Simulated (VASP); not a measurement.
# Gap, carriers and strain in GaP, part 6 of 7

Aim: the gap of GaP, the masses at its band edges and their response to strain. The start is a cell from a database of measured crystal structures.

VASP 6.6.1, plane waves and PAW; the level of theory is named at each step.

So far, least gap on mesh and path (eV): step 3 (bands on a dense mesh, LDA) 1.44; step 5 (bands with spin-orbit coupling, LDA, spin-orbit coupling) 1.41; step 8 (bands on the mesh of the strain series, LDA) 1.44; step 10 (bands of the strained cell, strain hydrostatic -0.5 %, LDA) 1.41.

**12. Bands of the strained cell, strain hydrostatic 0.5 %**

Level of this step: LDA; plane waves and PAW (Ga_d, P) (VASP).

Input file INCAR:

```
SYSTEM = GaP
PREC = Accurate
ENCUT = 400
EDIFF = 1E-06
NELM = 100
ISMEAR = 0
SIGMA = 0.02
LREAL = .FALSE.
ALGO = Normal
GGA = CA
NBANDS = 21
LORBIT = 11
LWAVE = .FALSE.
LCHARG = .FALSE.
KPAR = 4
ISIF = 2
```

Input file POSCAR:

```
GaP
1.0
    0.0000000000      2.7388762500      2.7388762500
    2.7388762500      0.0000000000      2.7388762500
    2.7388762500      2.7388762500      0.0000000000
Ga P
1 1
Direct
    0.0000000000      0.0000000000      0.0000000000
    0.7500000000      0.7500000000      0.7500000000
```

Input file KPOINTS:

```
Automatic mesh
0
Gamma
8 8 8
0 0 0
```

Input file KPOINTS_OPT:

```
Line mode
16
Line-mode
Reciprocal
  0.00000000   0.00000000   0.00000000 GAMMA
  0.50000000   0.00000000   0.50000000 X

  0.50000000   0.00000000   0.50000000 X
  0.50000000   0.25000000   0.75000000 W

  0.50000000   0.25000000   0.75000000 W
  0.37500000   0.37500000   0.75000000 K

  0.37500000   0.37500000   0.75000000 K
  0.00000000   0.00000000   0.00000000 GAMMA

  0.00000000   0.00000000   0.00000000 GAMMA
  0.50000000   0.50000000   0.50000000 L

  0.50000000   0.50000000   0.50000000 L
  0.62500000   0.25000000   0.62500000 U

  0.62500000   0.25000000   0.62500000 U
  0.50000000   0.25000000   0.75000000 W

  0.50000000   0.25000000   0.75000000 W
  0.50000000   0.50000000   0.50000000 L

  0.50000000   0.50000000   0.50000000 L
  0.37500000   0.37500000   0.75000000 K

  0.62500000   0.25000000   0.62500000 U
  0.50000000   0.00000000   0.50000000 X
```

PAW data sets: Ga_d and P (LDA family, release 64).

Command:

```bash
$ mpirun -np 4 vasp_std
```

Log:

```text
[... set-up lines as in an earlier step ...]
 entering main loop
       N       E                     dE             d eps       ncg     rms          rms(c)
DAV:   1     0.982379870559E+02    0.98238E+02   -0.71995E+03  1367   0.107E+03
DAV:   2     0.955754782140E-01   -0.98142E+02   -0.90595E+02  1328   0.292E+02
DAV:   3    -0.105211544906E+02   -0.10617E+02   -0.10510E+02  1424   0.644E+01
DAV:   4    -0.107375849217E+02   -0.21643E+00   -0.21629E+00  1439   0.984E+00
[...]
DAV:  10    -0.104273106863E+02   -0.24868E-06   -0.42403E-05  1742   0.643E-02    0.301E-02
DAV:  11    -0.104273167874E+02   -0.61011E-05   -0.92329E-06  1431   0.331E-02    0.908E-03
DAV:  12    -0.104273165918E+02    0.19553E-06   -0.33263E-07   943   0.428E-03
   1 F= -.10427317E+02 E0= -.10427317E+02  d E =-.186250E-11
 Start KPOINTS_OPT (optional k-point list driver)
k-point batch [1-29\160]
       N       E                     dE             ncg
DAV:   1    -0.134031106346E+03   -0.12797E+05     1326
DAV:   2    -0.284950453273E+04   -0.27155E+04     1279
DAV:   3    -0.311253791659E+04   -0.26303E+03     1472
DAV:   4    -0.311719062182E+04   -0.46527E+01     1503
DAV:   5    -0.311724962664E+04   -0.59005E-01     1407
DAV:   6    -0.311725165739E+04   -0.20308E-02     1735
DAV:   7    -0.311725168894E+04   -0.31542E-04     1477
DAV:   8    -0.311725168960E+04   -0.66446E-06     1181
[...]
k-point batch [146-160\160]
       N       E                     dE             ncg
DAV:   1     0.776756656452E+04   -0.92795E+04      720
DAV:   2     0.630633075991E+04   -0.14612E+04      664
DAV:   3     0.615869658254E+04   -0.14763E+03      808
DAV:   4     0.615596697225E+04   -0.27296E+01      740
DAV:   5     0.615593609861E+04   -0.30874E-01      742
DAV:   6     0.615593490864E+04   -0.11900E-02      939
DAV:   7     0.615593489380E+04   -0.14845E-04      745
DAV:   8     0.615593489323E+04   -0.56928E-06      633
```

Wall time 17 s (4 MPI ranks of Intel Xeon Platinum 8488C (Sapphire Rapids), shared host); peak memory 0.61 GiB.

OUTCAR, selected parts (step 12):

```text
  Total       -1.0229635     -1.0229635     -1.0229635      0.0000000      0.0000000     -0.0000000
  in kB      -39.8862769    -39.8862769    -39.8862769      0.0000000      0.0000000     -0.0000000
  external PRESSURE =     -39.8862769 kB  Pullay stress =       0.0000000 kB

 POSITION                                       TOTAL-FORCE (eV/Angst)
 -----------------------------------------------------------------------------------
      0.00000      0.00000      0.00000         0.000000      0.000000      0.000000
      4.10831      4.10831      4.10831        -0.000000     -0.000000     -0.000000
 -----------------------------------------------------------------------------------
    total drift:                               -0.000001     -0.000001     -0.000001

  FREE ENERGIE OF THE ION-ELECTRON SYSTEM (eV)
  ---------------------------------------------------
  free  energy   TOTEN  =       -10.4273165918 eV

  energy  without entropy=      -10.4273165918  energy(sigma->0) =      -10.42731659

[... 2 parts as in an earlier step ...]

[... 1 further part left out ...]
[key lines of the parts left out:]
E-fermi :   4.4354
```

The run ends at a pressure of -3.99 GPa.

**13. Strained cell, atoms relaxed, strain along x -0.5 %**

INCAR: that of step 12 with these lines changed.

```diff
@@ -10,3 +10,3 @@
 GGA = CA
-NBANDS = 21
+NBANDS = 15
 LORBIT = 11
@@ -15,2 +15,5 @@
 KPAR = 4
+IBRION = 2
+NSW = 30
 ISIF = 2
+EDIFFG = -0.003
```

Input file POSCAR:

```
GaP
1.0
    0.0000000000      2.7252500000      2.7252500000
    2.7116237500      0.0000000000      2.7252500000
    2.7116237500      2.7252500000      0.0000000000
Ga P
1 1
Direct
    0.0000000000      0.0000000000      0.0000000000
    0.7500000000      0.7500000000      0.7500000000
```

KPOINTS is that of step 12.

Command:

```bash
$ mpirun -np 4 vasp_std
```

Log:

```text
[... set-up lines as in an earlier step ...]
 entering main loop
       N       E                     dE             d eps       ncg     rms          rms(c)
DAV:   1     0.710057513950E+02    0.71006E+02   -0.80613E+03  1818   0.151E+03
DAV:   2    -0.536752667376E+01   -0.76373E+02   -0.73274E+02  2036   0.278E+02
DAV:   3    -0.106772491488E+02   -0.53097E+01   -0.52912E+01  2197   0.627E+01
DAV:   4    -0.107619767683E+02   -0.84728E-01   -0.84705E-01  2234   0.873E+00
[...]
DAV:  10    -0.104423515731E+02   -0.17796E-06   -0.48581E-05  2739   0.801E-02    0.263E-02
DAV:  11    -0.104423578898E+02   -0.63166E-05   -0.82366E-06  2238   0.434E-02    0.691E-03
DAV:  12    -0.104423576997E+02    0.19010E-06   -0.44152E-07  1396   0.729E-03
   1 F= -.10442358E+02 E0= -.10442358E+02  d E =-.104424E+02
[...]
reached required accuracy - stopping structural energy minimisation
```

Run time: 7.6 s. Hardware: 4 MPI ranks; peak memory 0.55 GiB; 21 s of CPU time.

OUTCAR, selected parts (step 13):

```text
  Total       -0.5571517     -0.6548772     -0.6548772      0.0000000      0.0000000      0.0000000
  in kB      -22.1621500    -26.0494347    -26.0494347      0.0000000      0.0000000      0.0000000
  external PRESSURE =     -24.7536731 kB  Pullay stress =       0.0000000 kB

 POSITION                                       TOTAL-FORCE (eV/Angst)
 -----------------------------------------------------------------------------------
      0.00000      0.00000      0.00000        -0.000000      0.000000      0.000000
      4.06744      4.08788      4.08788         0.000000      0.000000     -0.000000
 -----------------------------------------------------------------------------------
    total drift:                               -0.000001     -0.000001     -0.000001

  FREE ENERGIE OF THE ION-ELECTRON SYSTEM (eV)
  ---------------------------------------------------
  free  energy   TOTEN  =       -10.4423576997 eV

  energy  without entropy=      -10.4423576997  energy(sigma->0) =      -10.44235770

[... 1 part as in an earlier step ...]

[... 3 further parts left out ...]
[key lines of the parts left out:]
E-fermi :   4.6829
```

The run keeps the 8 symmetry operations of its start, so it cannot find a distortion of lower symmetry.

The forces vanish from the start, and no atom moves.

**14. Bands of the strained cell, strain along x -0.5 %**

INCAR: that of step 13 with these lines changed.

```diff
@@ -10,3 +10,3 @@
 GGA = CA
-NBANDS = 15
+NBANDS = 21
 LORBIT = 11
@@ -15,5 +15,2 @@
 KPAR = 4
-IBRION = 2
-NSW = 30
 ISIF = 2
-EDIFFG = -0.003
```

POSCAR is that of step 13.

KPOINTS is that of step 13.

Input file KPOINTS_OPT:

```
Line mode
16
Line-mode
Reciprocal
  0.00000000   0.00000000   0.00000000 GAMMA
  0.50000000   0.00000000   0.50000000 X

  0.50000000   0.00000000   0.50000000 X
  0.75251888   0.25251888   0.50000000 Y

  0.75251888   0.25251888   0.50000000 Y
  0.75251888   0.37625944   0.37625944 S

  0.75251888   0.37625944   0.37625944 S
  0.00000000   0.00000000   0.00000000 GAMMA

  0.00000000   0.00000000   0.00000000 GAMMA
  0.00000000  -0.50000000  -0.50000000 Z

  0.00000000  -0.50000000  -0.50000000 Z
  0.24748112  -0.37625944  -0.37625944 S1

  0.24748112  -0.37625944  -0.37625944 S1
  0.50000000   0.00000000   0.00000000 N

  0.50000000   0.00000000   0.00000000 N
  0.50000000  -0.25000000   0.25000000 P

  0.50000000  -0.25000000   0.25000000 P
  0.24748112  -0.50000000  -0.25251888 Y1

  0.24748112  -0.50000000  -0.25251888 Y1
  0.00000000  -0.50000000  -0.50000000 Z

  0.50000000   0.00000000   0.50000000 X
  0.50000000  -0.25000000   0.25000000 P
```

Command:

```bash
$ mpirun -np 4 vasp_std
```

Log:

```text
[... set-up lines as in an earlier step ...]
 entering main loop
       N       E                     dE             d eps       ncg     rms          rms(c)
DAV:   1     0.957713139608E+02    0.95771E+02   -0.71482E+03  2760   0.107E+03
DAV:   2    -0.813620843545E+00   -0.96585E+02   -0.89112E+02  2657   0.286E+02
DAV:   3    -0.105643130048E+02   -0.97507E+01   -0.96627E+01  3000   0.621E+01
DAV:   4    -0.107614328046E+02   -0.19712E+00   -0.19698E+00  2933   0.935E+00
[...]
DAV:  10    -0.104423519638E+02    0.16664E-05   -0.46068E-05  3713   0.688E-02    0.295E-02
DAV:  11    -0.104423579411E+02   -0.59773E-05   -0.96721E-06  2935   0.338E-02    0.972E-03
DAV:  12    -0.104423577257E+02    0.21548E-06   -0.34883E-07  1947   0.456E-03
   1 F= -.10442358E+02 E0= -.10442358E+02  d E =-.373999E-21
 Start KPOINTS_OPT (optional k-point list driver)
k-point batch [1-59\176]
       N       E                     dE             ncg
DAV:   1    -0.295401209890E+03   -0.29078E+05     2752
DAV:   2    -0.576281181421E+04   -0.54674E+04     2637
DAV:   3    -0.628449793329E+04   -0.52169E+03     3049
DAV:   4    -0.629376142921E+04   -0.92635E+01     2969
DAV:   5    -0.629387187868E+04   -0.11045E+00     3050
DAV:   6    -0.629387553366E+04   -0.36550E-02     3491
DAV:   7    -0.629387558068E+04   -0.47026E-04     2996
DAV:   8    -0.629387558232E+04   -0.16407E-05     2520
DAV:   9    -0.629387558245E+04   -0.12327E-06     1905
[...]
k-point batch [119-176\176]
       N       E                     dE             ncg
DAV:   1     0.102043518680E+02   -0.35141E+05     2731
DAV:   2    -0.535951168668E+04   -0.53697E+04     2637
DAV:   3    -0.587347154970E+04   -0.51396E+03     2970
DAV:   4    -0.588269065765E+04   -0.92191E+01     2987
DAV:   5    -0.588279867900E+04   -0.10802E+00     2950
DAV:   6    -0.588280261786E+04   -0.39389E-02     3579
DAV:   7    -0.588280265595E+04   -0.38090E-04     2858
DAV:   8    -0.588280265699E+04   -0.10415E-05     2550
DAV:   9    -0.588280265705E+04   -0.61812E-07     1861
```

Elapsed: 21 s, on 4 MPI ranks; peak memory 0.68 GiB.

From OUTCAR (step 14):

```text
  Total       -0.5560828     -0.6538062     -0.6538062     -0.0000000      0.0000000      0.0000000
  in kB      -22.1196340    -26.0068357    -26.0068357     -0.0000000      0.0000000      0.0000000
  external PRESSURE =     -24.7111018 kB  Pullay stress =       0.0000000 kB

 POSITION                                       TOTAL-FORCE (eV/Angst)
 -----------------------------------------------------------------------------------
      0.00000      0.00000      0.00000         0.000000      0.000000      0.000000
      4.06744      4.08788      4.08788         0.000000     -0.000000     -0.000000
 -----------------------------------------------------------------------------------
    total drift:                               -0.000001     -0.000001     -0.000001

  FREE ENERGIE OF THE ION-ELECTRON SYSTEM (eV)
  ---------------------------------------------------
  free  energy   TOTEN  =       -10.4423577257 eV

  energy  without entropy=      -10.4423577257  energy(sigma->0) =      -10.44235773

[... 1 part as in an earlier step ...]

[... 2 further parts left out ...]
[key lines of the parts left out:]
E-fermi :   4.6997
```

The run ends at a pressure of -2.47 GPa.

**15. Strained cell, atoms relaxed, strain along x 0.5 %**

INCAR: that of step 14 with these lines changed.

```diff
@@ -10,3 +10,3 @@
 GGA = CA
-NBANDS = 21
+NBANDS = 15
 LORBIT = 11
@@ -15,2 +15,5 @@
 KPAR = 4
+IBRION = 2
+NSW = 30
 ISIF = 2
+EDIFFG = -0.003
```

Input file POSCAR:

```
GaP
1.0
    0.0000000000      2.7252500000      2.7252500000
    2.7388762500      0.0000000000      2.7252500000
    2.7388762500      2.7252500000      0.0000000000
Ga P
1 1
Direct
    0.0000000000      0.0000000000      0.0000000000
    0.7500000000      0.7500000000      0.7500000000
```

KPOINTS is that of step 14.

Command:

```bash
$ mpirun -np 4 vasp_std
```

Log:

```text
[... set-up lines as in an earlier step ...]
 entering main loop
       N       E                     dE             d eps       ncg     rms          rms(c)
DAV:   1     0.721809046175E+02    0.72181E+02   -0.80391E+03  1802   0.148E+03
DAV:   2    -0.534620567538E+01   -0.77527E+02   -0.74460E+02  2022   0.282E+02
DAV:   3    -0.106683742422E+02   -0.53222E+01   -0.53054E+01  2218   0.633E+01
DAV:   4    -0.107511582940E+02   -0.82784E-01   -0.82766E-01  2149   0.872E+00
[...]
DAV:  10    -0.104357543389E+02   -0.12674E-05   -0.47263E-05  2667   0.775E-02    0.269E-02
DAV:  11    -0.104357607187E+02   -0.63798E-05   -0.81863E-06  2273   0.436E-02    0.667E-03
DAV:  12    -0.104357605309E+02    0.18774E-06   -0.44610E-07  1508   0.724E-03
   1 F= -.10435761E+02 E0= -.10435761E+02  d E =-.104358E+02
[...]
reached required accuracy - stopping structural energy minimisation
```

Wall time 8.4 s (4 MPI ranks); peak memory 0.55 GiB.

OUTCAR, selected parts (step 15):

```text
  Total       -0.8924801     -0.7930505     -0.7930505      0.0000000      0.0000000      0.0000000
  in kB      -35.1474644    -31.2317505    -31.2317505      0.0000000      0.0000000      0.0000000
  external PRESSURE =     -32.5369885 kB  Pullay stress =       0.0000000 kB

 POSITION                                       TOTAL-FORCE (eV/Angst)
 -----------------------------------------------------------------------------------
      0.00000      0.00000      0.00000        -0.000000     -0.000000     -0.000000
      4.10831      4.08788      4.08788         0.000000      0.000000      0.000000
 -----------------------------------------------------------------------------------
    total drift:                               -0.000001     -0.000001     -0.000001

  FREE ENERGIE OF THE ION-ELECTRON SYSTEM (eV)
  ---------------------------------------------------
  free  energy   TOTEN  =       -10.4357605309 eV

  energy  without entropy=      -10.4357605309  energy(sigma->0) =      -10.43576053

[... 2 parts as in an earlier step ...]

[... 2 further parts left out ...]
[key lines of the parts left out:]
E-fermi :   4.5823
```

The forces vanish from the start, and no atom moves.

**16. Bands of the strained cell, strain along x 0.5 %**

INCAR: that of step 15 with these lines changed.

```diff
@@ -10,3 +10,3 @@
 GGA = CA
-NBANDS = 15
+NBANDS = 21
 LORBIT = 11
@@ -15,5 +15,2 @@
 KPAR = 4
-IBRION = 2
-NSW = 30
 ISIF = 2
-EDIFFG = -0.003
```

POSCAR is that of step 15.

KPOINTS is that of step 15.

Input file KPOINTS_OPT:

```
Line mode
16
Line-mode
Reciprocal
  0.00000000   0.00000000   0.00000000 GAMMA
  0.50000000   0.00000000   0.50000000 X

  0.50000000   0.00000000   0.50000000 X
  0.25248137  -0.24751863   0.50000000 Y

  0.25248137  -0.24751863   0.50000000 Y
  0.00000000  -0.37375931   0.37375931 S

  0.00000000  -0.37375931   0.37375931 S
  0.00000000   0.00000000   0.00000000 GAMMA

  0.00000000   0.00000000   0.00000000 GAMMA
  0.00000000   0.50000000   0.50000000 Z

  0.00000000   0.50000000   0.50000000 Z
  0.00000000   0.37375931   0.62624069 S1

  0.00000000   0.37375931   0.62624069 S1
  0.00000000   0.00000000   0.50000000 N

  0.00000000   0.00000000   0.50000000 N
  0.50000000   0.25000000   0.75000000 P

  0.50000000   0.25000000   0.75000000 P
  0.25248137   0.50000000   0.75248137 Y1

  0.25248137   0.50000000   0.75248137 Y1
  0.00000000   0.50000000   0.50000000 Z

  0.50000000   0.00000000   0.50000000 X
  0.50000000   0.25000000   0.75000000 P
```

Command:

```bash
$ mpirun -np 4 vasp_std
```

Log:

```text
[... set-up lines as in an earlier step ...]
 entering main loop
       N       E                     dE             d eps       ncg     rms          rms(c)
DAV:   1     0.934374310031E+02    0.93437E+02   -0.72697E+03  2782   0.106E+03
DAV:   2    -0.114370676405E+01   -0.94581E+02   -0.87941E+02  2670   0.284E+02
DAV:   3    -0.105647417992E+02   -0.94210E+01   -0.93338E+01  2959   0.618E+01
DAV:   4    -0.107505086193E+02   -0.18577E+00   -0.18564E+00  2925   0.907E+00
[...]
DAV:  10    -0.104357547365E+02    0.55785E-06   -0.45544E-05  3632   0.672E-02    0.298E-02
DAV:  11    -0.104357607635E+02   -0.60269E-05   -0.95461E-06  2911   0.339E-02    0.941E-03
DAV:  12    -0.104357605530E+02    0.21043E-06   -0.35079E-07  1957   0.461E-03
   1 F= -.10435761E+02 E0= -.10435761E+02  d E =-.334908E-16
 Start KPOINTS_OPT (optional k-point list driver)
k-point batch [1-59\176]
       N       E                     dE             ncg
DAV:   1    -0.490112499259E+03   -0.29716E+05     2804
DAV:   2    -0.584676496780E+04   -0.53567E+04     2659
DAV:   3    -0.636740496025E+04   -0.52064E+03     3009
DAV:   4    -0.637698734848E+04   -0.95824E+01     2970
DAV:   5    -0.637710530857E+04   -0.11796E+00     2975
DAV:   6    -0.637710977504E+04   -0.44665E-02     3551
DAV:   7    -0.637710984380E+04   -0.68764E-04     3034
DAV:   8    -0.637710984572E+04   -0.19174E-05     2485
DAV:   9    -0.637710984586E+04   -0.14388E-06     1935
[...]
k-point batch [119-176\176]
       N       E                     dE             ncg
DAV:   1     0.184280289058E+03   -0.35306E+05     2769
DAV:   2    -0.536759335308E+04   -0.55519E+04     2622
DAV:   3    -0.591371316858E+04   -0.54612E+03     3016
DAV:   4    -0.592391724048E+04   -0.10204E+02     2947
DAV:   5    -0.592403525761E+04   -0.11802E+00     2962
DAV:   6    -0.592403941013E+04   -0.41525E-02     3568
DAV:   7    -0.592403944256E+04   -0.32437E-04     2912
DAV:   8    -0.592403944316E+04   -0.60080E-06     2522
```

It took 19 s on 4 MPI ranks; peak memory 0.69 GiB.

OUTCAR, selected parts (step 16):

```text
  Total       -0.8914006     -0.7919707     -0.7919707      0.0000000      0.0000000      0.0000000
  in kB      -35.1049520    -31.1892248    -31.1892248      0.0000000      0.0000000      0.0000000
  external PRESSURE =     -32.4944672 kB  Pullay stress =       0.0000000 kB

 POSITION                                       TOTAL-FORCE (eV/Angst)
 -----------------------------------------------------------------------------------
      0.00000      0.00000      0.00000         0.000000     -0.000000     -0.000000
      4.10831      4.08788      4.08788         0.000000      0.000000      0.000000
 -----------------------------------------------------------------------------------
    total drift:                               -0.000001     -0.000001     -0.000001

  FREE ENERGIE OF THE ION-ELECTRON SYSTEM (eV)
  ---------------------------------------------------
  free  energy   TOTEN  =       -10.4357605530 eV

  energy  without entropy=      -10.4357605530  energy(sigma->0) =      -10.43576055

[... 2 parts as in an earlier step ...]

[... 1 further part left out ...]
[key lines of the parts left out:]
E-fermi :   4.5687
```

Within 0.02 Å the cell has space group F-43m; at a tight tolerance a small distortion makes it I-4m2.

The electronic bands at the labelled points (eV, zero at the valence-band top; v1 is the highest filled band, c1 the lowest empty one):

```tsv
point	v3	v2	v1	c1	c2	c3	c4
Γ	-0.03	0.00	0.00	1.59	3.78	3.78	3.79
X	-6.82	-2.71	-2.71	1.49	1.66	10.40	10.41
Y	-6.63	-3.61	-3.46	4.59	4.76	5.97	6.03
S	-6.63	-3.99	-2.24	2.08	4.75	8.07	8.10
Γ	-0.03	0.00	0.00	1.59	3.78	3.78	3.79
Z	-6.85	-2.68	-2.68	1.52	1.71	10.41	10.41
S1	-6.63	-3.99	-2.24	2.08	4.75	8.07	8.10
N	-6.69	-1.15	-1.11	1.49	4.60	4.64	8.03
P	-6.61	-3.61	-3.46	4.55	4.71	5.89	5.97
Y1	-6.63	-3.61	-3.46	4.59	4.76	5.97	6.03
Z	-6.85	-2.68	-2.68	1.52	1.71	10.41	10.41
jump to X	-6.82	-2.71	-2.71	1.49	1.66	10.40	10.41
P	-6.61	-3.61	-3.46	4.55	4.71	5.89	5.97
```

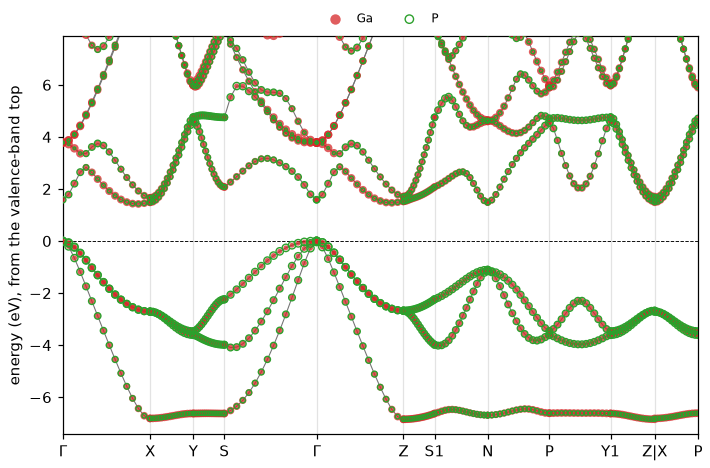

Electronic bands along the path; dots are coloured as in the legend, and their area grows with the weight.

**17. Deformation of the gap**

This step: gap under strain, LDA; plane waves and PAW (VASP 6.6.1).

The slopes are differences of the gaps above.

This step runs nothing: it gathers the runs above.

Linear strain along the axis, or along all three; slopes differ where strain splits an edge or moves it to another point. Gap under strain:

```tsv
strain	gap at -0.5 % (eV)	gap unstrained (eV)	gap at +0.5 % (eV)	slope under compression (eV per unit strain)	slope under tension (eV per unit strain)
hydrostatic	1.415	1.44	1.464	5.14	4.86
along x	1.384	1.44	1.425	11.2	-3.06
```

(Continued in part 7 of 7.)

[Lines on the potential files, build, host, timing and source positions are cut from VASP's logs without a mark.]

[Logs are printed without paths, hosts, clocks, repeated set-up lines and the standing remarks that a program may print on its own settings, such as how far it seeks lower states.]

[Hosts, paths, dates, database ids (printed as entryN), source tags and the programs' standing remarks are cut or masked in the printed files.]

[In band tables of VASP the shares of atoms and orbitals are scaled to a sum of 1 inside the atoms' spheres.]
